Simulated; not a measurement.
**Zn12S11N (cell charge −1, with a compensating background) (cell with a defect): density, localisation and related maps**

Input file:

```
crystal:
  lattice:
    - [5.73405, 3.310555311, 0.0]
    - [-5.73405, 3.310555311, 0.0]
    - [0.0, 0.0, 12.52]
  atoms:
    - { symbol: Zn, position: [0.0, 0.0, 0.0] }
    - { symbol: Zn, position: [0.3333333333, 0.6666666667, 0.0] }
    - { symbol: Zn, position: [0.6666666667, 0.3333333333, 0.0] }
    - { symbol: Zn, position: [0.0, 0.0, 0.5] }
    - { symbol: Zn, position: [0.3333333333, 0.6666666667, 0.5] }
    - { symbol: Zn, position: [0.6666666667, 0.3333333333, 0.5] }
    - { symbol: Zn, position: [0.3333333333, 0.3333333334, 0.25] }
    - { symbol: Zn, position: [0.6666666667, 0.0, 0.25] }
    - { symbol: Zn, position: [0.0, 0.6666666667, 0.25] }
    - { symbol: Zn, position: [0.3333333333, 1.0, 0.75] }
    - { symbol: Zn, position: [0.6666666667, 0.6666666666, 0.75] }
    - { symbol: Zn, position: [0.0, 0.3333333333, 0.75] }
    - { symbol: "N", position: [0.0, 0.0, 0.1875] }
    - { symbol: S, position: [0.3333333333, 0.6666666667, 0.1875] }
    - { symbol: S, position: [0.6666666667, 0.3333333333, 0.1875] }
    - { symbol: S, position: [0.0, 0.0, 0.6875] }
    - { symbol: S, position: [0.3333333333, 0.6666666667, 0.6875] }
    - { symbol: S, position: [0.6666666667, 0.3333333333, 0.6875] }
    - { symbol: S, position: [0.3333333333, 0.3333333334, 0.4375] }
    - { symbol: S, position: [0.6666666667, 0.0, 0.4375] }
    - { symbol: S, position: [0.0, 0.6666666667, 0.4375] }
    - { symbol: S, position: [0.3333333333, 1.0, 0.9375] }
    - { symbol: S, position: [0.6666666667, 0.6666666666, 0.9375] }
    - { symbol: S, position: [0.0, 0.3333333333, 0.9375] }
total_charge: -1
kpoints:
  mp_grid: { grid: [3, 3, 2] }
scf:
  occupations: { method: fermi_dirac, width: 0.01 }
hamiltonian:
  xc: pbe
  pseudopotentials: { kind: paw }
output:
  forces: true
  stress: true
  populations: true
  efg:
    quadrupole_moments_barn: { Zn: 0.122, "N": 0.02044, S: -0.0694 }
    contact_densities: true
  write_density: true
  write_potential: true
  elf: true
  volumetric_format: npy
relax:
  f_tol: 0.03
  max_steps: 40
```

Command:

```sh
dft run input.yaml --threads 1 --pin off --max-ram 3072MiB --backend cpu --events-out ev --progress --plain --runs-dir out
```

The fields are those of the relaxed geometry.

These are results of an electronic-structure code, DFT, PBE, plane-wave PAW, default files, scalar-relativistic, not measurements.

The density is the valence pseudo-density of a PAW calculation; it isn't the true density close to the nuclei.

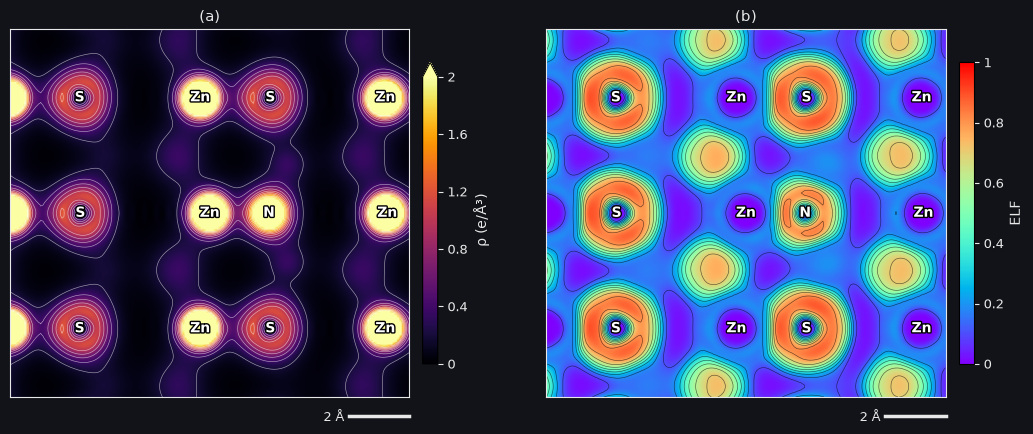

Figure 1. (a) valence charge density (pseudo); (b) electron localisation function on the (110) plane of the calculation cell.

Question: Read the bonding off the picture.

Answer:
- Atoms in the plane: Zn, N and S.
- Atoms just off the plane (Zn, 0.9 Å away) can leave unmarked features too.
- Zn–N (1.97 Å): ρ at the midpoint is about 0.7 e/Å³; the ELF peaks at about 0.85 in the valence shell of N, 0.6 Å from its nucleus, and is about 0.40 at the midpoint.
- Zn–S (2.32 Å): the density is about 0.5 e/Å³ at the midpoint; the ELF peaks at about 0.90 in the valence shell of S, 0.9 Å from its nucleus, and is about 0.55 at the midpoint.
- Between the atoms the lowest density in this plane is 0.003 e/Å³.

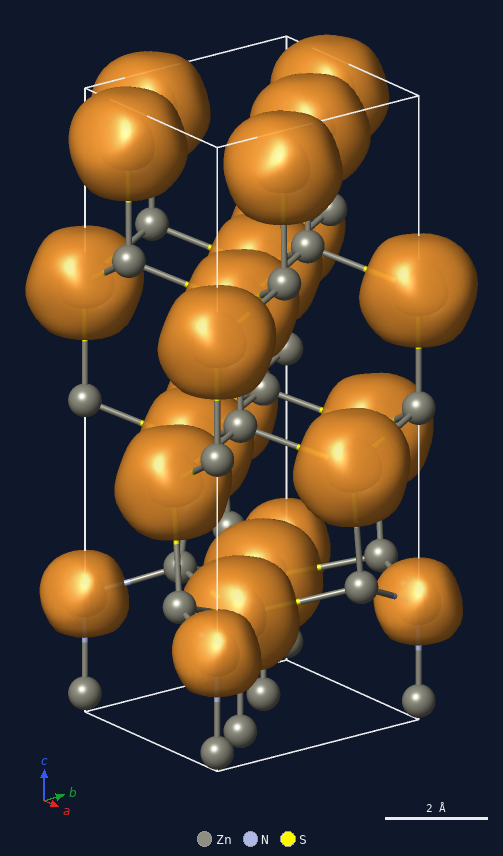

Figure 2. Isosurface of the ELF at 0.7 (orange), seen slightly off an axis. Only the valence region is drawn (cores and ρ < 0.01 e/Å³ removed). Sticks mark near contacts.

Question: What do the ELF domains correspond to?

Answer: The surface consists of one region wrapped around N (its valence shell) and eleven regions wrapped around S (the valence shell of each), counted in one cell of 24 atoms. Any copies at cell faces, edges or corners count once.

Question: Metal or insulator at this level of theory?

Answer: It is gapped, with a Kohn–Sham gap of 1.7 eV on the k-point mesh, an upper bound to the gap of this method.

Timing: the run behind this (24 atoms in its input) needed 2.2 min on one thread of Intel Xeon 6975P-C (Granite Rapids), with a peak memory of 1 GiB. The host was shared, so the time is rough. The program was a development build.
